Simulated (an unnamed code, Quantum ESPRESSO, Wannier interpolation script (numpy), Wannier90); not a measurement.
# FeNi in the unnamed code and in Quantum ESPRESSO with Wannier90, part 2 of 2

Aim: run one cell of FeNi through two programs and see how far the Hall conductivities agree.

unnamed code, and Quantum ESPRESSO with Wannier90; PBE, plane waves, spinors with spin–orbit coupling; Wannier interpolation.

So far. Step 4 (Berry-phase sums): On the meshes from coarse to fine the spin Hall component x:yz at 300 K reads 63, 60 and 66 (hbar/e) S/cm. The last step changes it by about 9 %. Step 5 (SCF on spinors, Quantum ESPRESSO): The run ends ferromagnetic, in the typed pattern.

## 8. Wannier90

Level of this step: PBE plane-wave DFT on spinors with spin-orbit coupling, PseudoDojo norm-conserving fully relativistic potentials; Wannier functions (Wannier90).

The subspace is chosen for smoothness across the zone with the frozen states kept; with no localisation steps the functions are the projections of the trial orbitals on that subspace.

File w.win:

```
num_wann = 36
num_bands = 74
exclude_bands = 1-16
dis_win_max = 69.92
dis_froz_max = 21.01
dis_num_iter = 100
dis_conv_tol = 1e-7
dis_mix_ratio = 0.8
num_iter = 0
conv_tol = 1e-6
conv_window = 4
num_print_cycles = 50
guiding_centres = true
spinors = true
spn_formatted = true
write_u_matrices = true
begin projections
f=0.000000,0.000000,0.000000:s;p;d
f=0.500000,0.500000,0.500000:s;p;d
end projections
begin unit_cell_cart
ang
 2.53300000 0.00000000 0.00000000
 0.00000000 2.53300000 0.00000000
 0.00000000 0.00000000 3.58200000
end unit_cell_cart
begin atoms_frac
Fe 0.00000000 0.00000000 0.00000000
Ni 0.50000000 0.50000000 0.50000000
end atoms_frac
mp_grid = 5 5 4
begin kpoints
 0.0000000000 0.0000000000 0.0000000000
 0.0000000000 0.0000000000 0.2500000000
 0.0000000000 0.0000000000 0.5000000000
 ... (the rest of the uniform mesh)
end kpoints
```

Started as:

```console
> OMP_NUM_THREADS=1 mpirun -n 4 wannier90.x w > wannier90.out
```

What it wrote:

```text
[excerpt: banners, tables of k-points and intermediate centres left out]
                                    SYSTEM
                                    ------
                              Lattice Vectors (Ang)
                    a_1     2.533000   0.000000   0.000000
                    a_2     0.000000   2.533000   0.000000
                    a_3     0.000000   0.000000   3.582000
                   Unit Cell Volume:      22.98243  (Ang^3)
                        Reciprocal-Space Vectors (Ang^-1)
                    b_1     2.480531   0.000000   0.000000
[...]
 All done: wannier90 exiting
```

Numbers from this step:

```
gauge-invariant spread : 18.65 Å²
diagonal spread        : 7.52e-6 Å²
off-diagonal spread    : 15.68 Å²
total spread           : 34.32 Å²
```

Interpolated by postw90 (geninterp) along a path through the zone, the model misses the run's bands near the Fermi energy by 19 meV r.m.s. (247 meV at most).

## 9. Sums over the zone

The same sums are made on Wannier90's model.

A script takes Wannier90's subspace and gauge as they are, with no iterations of its own, and reads the exact spin matrices. Pairs of states closer than 0.02 eV are damped in the spin and orbital sums (the key broadening serves the optics alone). Meshes are rounded to multiples of the Wannier mesh, and the results are averaged over the point group, which imposes its zeros and equalities. The key l_leaves_out drops the listed p shells from the orbital operator. Vectors are given as (σ_yz, σ_zx, σ_xy). The axis is that of the majority spin, which the programs print as a positive magnetization (up less down electrons); the magnetic moment of electrons points against their spin, so papers that count along it give the other sign.

File berry.in:

```
seed = w
model = wannier90
reduce_mesh = true
fermi_energy = 18.00553
temperature = 300
threads = 4
electrons = 18
moments = 2.784 0.000 0.000  0.711 -0.000 -0.000
meshes = 25 25 20  55 55 44  80 80 64
outer_window = 9.05 69.92
frozen_window = 9.05 21.01
l_leaves_out = 2 5  # p shells of the metals
broadening = 0.1
plane = -0.0 -0.5 -0.5  0 1 0  0 0 1
plane_points = 61
node_window = 0.2
node_mesh = 14
```

Started as:

```console
> python berry.py berry.in
```

What it wrote:

```text
Wannier interpolation of Berry-phase quantities

 bands 74, functions 36, k-points 100 (5 5 4), neighbours 6
 states in the outer window: 64 to 72; frozen: 20 to 24
 subspace: Omega_I = 18.6465 A^2 [...]; least singular value of the projections 2.65e-01; [...]; share on the trial orbitals 0.9796
 total spread 34.3238 A^2
   n      centre (A)                     spread (A^2)
   1    0.0000    0.0000    0.0000     1.6180
   2    0.0000    0.0000    0.0000     1.6180
   3    0.0000    0.0000    0.0000     1.5608
   4    0.0000    0.0000    0.0000     1.5608
   5    0.0000    0.0000    0.0000     1.5332
   6    0.0000    0.0000    0.0000     1.5332
[...]
sums are averaged over 8 operations of the point group (4 with time reversal)
 Fermi level of the model for 18 electrons at 300 K: 18.0695 eV (+64 meV from the typed one)
 model ready after 23 s

 anomalous Hall conductivity at the Fermi level (S/cm)
   mesh            T = 0: yz          zx          xy    |  T: yz          zx          xy       seconds   points summed
   25   25   20       -256.9         0.0         0.0  |      -236.9         0.0         0.0      19.7     12500
   55   55   44       -261.5         0.0         0.0  |      -292.7         0.0         0.0      33.0     21600
   80   80   64      -5689.7         0.0         0.0  |      -543.2         0.0         0.0     110.5     72900
 mesh 25 25 20: spin Hall z:xy x:yz y:zx     146.6      62.0     243.3; orbital    1584.8    1675.7    1474.7; Nernst   0.198   0.000   0.000
 mesh 55 55 44: spin Hall z:xy x:yz y:zx      43.1      63.6     148.5; orbital    1578.0    1692.6    1464.3; Nernst  -0.082   0.000   0.000
 mesh 80 80 64: spin Hall z:xy x:yz y:zx      33.5      65.6     155.0; orbital    1593.1    1690.6    1473.1; Nernst  -0.291   0.000   0.000
 largest part removed by the averaging on the shifted mesh 25 25 20 (noise of model and mesh): ahc 22, shc 21, ohc 2

 at the Fermi level, T = 300 K: states below 18.000, density of states 1.313 /eV a cell
 anomalous Nernst conductivity yz zx xy (A/(m K)):    -0.291     0.000     0.000
 plasma energies xx yy zz (eV):    6.637    6.656    6.174
 spin moment of the model (muB):    3.359    0.000    0.000
 orbital moment about the atoms (muB):   0.1052   0.0000   0.0000
 spin Hall conductivity ((hbar/e) S/cm); rows current, columns field
   x         0.0        0.0        0.0
             0.0        0.0       65.6
             0.0      -60.3        0.0
   y         0.0        0.0     -347.2
             0.0        0.0        0.0
           155.0        0.0        0.0
   z         0.0       33.5        0.0
           -65.7        0.0        0.0
             0.0        0.0        0.0
 orbital (atom-centred) Hall conductivity ((hbar/e) S/cm); rows current, columns field
   x         0.0        0.0        0.0
             0.0        0.0     1690.6
             0.0    -1465.6        0.0
   y         0.0        0.0    -1621.7
             0.0        0.0        0.0
          1473.1        0.0        0.0
   z         0.0     1593.1        0.0
         -1603.4        0.0        0.0
             0.0        0.0        0.0
[...]
curvature map on 61 x 61 points: largest |Omega| x y z (A^2)      461.3        0.0        0.0

 touching points of neighbouring bands within 0.2 eV: 7 found (13 s; the search isn't exhaustive)
    k (fractional)              lower band  E-EF (eV)  Chern number
  -0.5000  -0.1349   0.0218       17      -0.037 line or unresolved
   0.4388   0.1576   0.0000       17       0.071       +1
   0.3801  -0.2980   0.1965       17       0.111 line or unresolved
  -0.3801   0.2980   0.1965       17       0.111 line or unresolved
  -0.3801  -0.2980   0.1965       17       0.111 line or unresolved
   0.3801   0.2980  -0.1965       17       0.111 line or unresolved
   0.3801   0.2980   0.1965       17       0.111 line or unresolved

 done after 211 s
```

Run time: 3.5 min. Hardware: 4 threads; peak memory 0.45 GiB; 13 min of CPU time.

Counting electrons on the dense mesh moves the Fermi energy by +64 meV from the typed one; the mesh and smearing of the self-consistent run and the miss of the model all enter. All sums of the script use the moved value.

The model follows the run's bands within 1.5 eV of the Fermi energy to 19 meV r.m.s. and 247 meV at worst, inside the 50 and 400 meV that were set as limits.

On the meshes from coarse to fine the Hall conductivity along the spin axis at 300 K reads -237, -293 and -543 S/cm. The last step changes it by about 46 %, so the sum is not converged.

On the meshes from coarse to fine the spin Hall component x:yz at 300 K reads 62, 64 and 66 (hbar/e) S/cm. The last step changes it by about 3 %, in the same direction as the step before and not much less, so it is still drifting.

## 10. The two chains compared

Potentials: norm-conserving in the unnamed code, norm-conserving in Quantum ESPRESSO (the same PseudoDojo files). Cutoffs 1070 and 1129.3 eV, self-consistent meshes 8×8×6 and 8×8×6, smearing 0.05 and 0.05 eV.

```tsv
quantity	unnamed code	Quantum ESPRESSO
Hall conductivity along the spin axis (S/cm)	-302	-543
spin Hall conductivity ((hbar/e) S/cm)	66	66
miss along the path near the Fermi energy, r.m.s. (eV)	0.01439	0.0187
```

The runs together. Table of anomalous Hall conductivity by shift of the Fermi energy, zero at the neutral filling:

```tsv
shift of the Fermi energy (eV)	unnamed code (S/cm)	Quantum ESPRESSO (S/cm)
-1.50	806	798
-1.25	-716	-784
-1.00	-1254	-1063
-0.75	-218	-148
-0.50	-1357	-81.8
-0.25	-343	-328
0.00	-302	-543
0.25	-231	-239
0.50	-545	-609
0.75	-431	-401
1.00	-192	-298
1.25	471	403
1.50	444	559
```

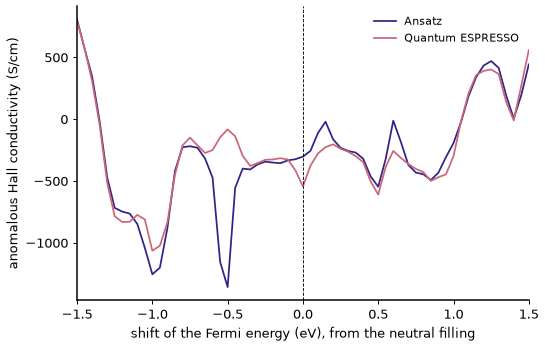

Anomalous Hall conductivity against shift of the Fermi energy.

## 11. Summary of results

```yaml
hall_conductivity_along_the_spin_axis_dft: -302 S/cm
hall_conductivity_along_the_spin_axis_quantum_espresso: -543 S/cm
spin_hall_conductivity_dft: 66 (hbar/e) S/cm
spin_hall_conductivity_quantum_espresso: 66 (hbar/e) S/cm
```

In words: The Hall conductivities, -302 and -543, differ by 44 % of the larger, which lies inside the last mesh step of the sums (250), so no difference between the programs is shown. The spin Hall conductivities, 66 and 66, differ by 0 % of the larger, which lies inside the last mesh step of the sums (6), so no difference between the programs is shown. In doubt for the unnamed code: the Hall value (not converged in the mesh). A shift of the Fermi energy by ±0.1 eV moves the largest component of the unnamed-code model between -332 and -111 S/cm, so doping, disorder or another functional can change it much. In doubt for Quantum ESPRESSO: the Hall value (not converged in the mesh). Over the scan the two curves (yz) lie furthest apart at a shift of -0.50 eV (-1357 against -81.8), which is 94 % of the larger curve's peak. Both models are summed by one script on like meshes, so this tests the states and the Wannier functions, not the sum. The spin operators differ too: projected for the unnamed code, exact for Quantum ESPRESSO. postw90, at 0 K, on coarse meshes and at the typed Fermi energy (-64 meV from the one used above), gives a Hall vector of (-191, 0, 0) S/cm on 25×25×20; sums at 0 K on such meshes scatter widely, and this one lies far from the dense value. The self-consistent runs give net moments of 3.40 and 3.40 μB a cell. In the results only the spin Hall component with the spin along the moments is given; where spin–orbit splittings are small, it also hangs on the damping of close pairs (0.02 eV here). Only the intrinsic part is computed; wherever there are carriers, scattering adds side-jump and skew parts of either sign. The typed magnetic state was kept; it was not shown to be the lowest, and a real sample may order otherwise.

[Logs and program files are shortened in this print: banners, set-up blocks, solver, clock and traceback lines can be left out without a mark of their own.]

[Logs are printed without paths, hosts, clocks, repeated set-up lines and the standing remarks that a program may print on its own settings, such as how far it seeks lower states.]

[Hosts, paths, dates, database ids (printed as entryN), source tags and the programs' standing remarks are cut or masked in the printed files.]

[Where a cell is said to come from a database of computed structures, the database is the Materials Project.]

[Lattice constants of own cells that a recipe calls measured were typed without a cited source.]

[This study's Quantum ESPRESSO runs used version 7.5.]
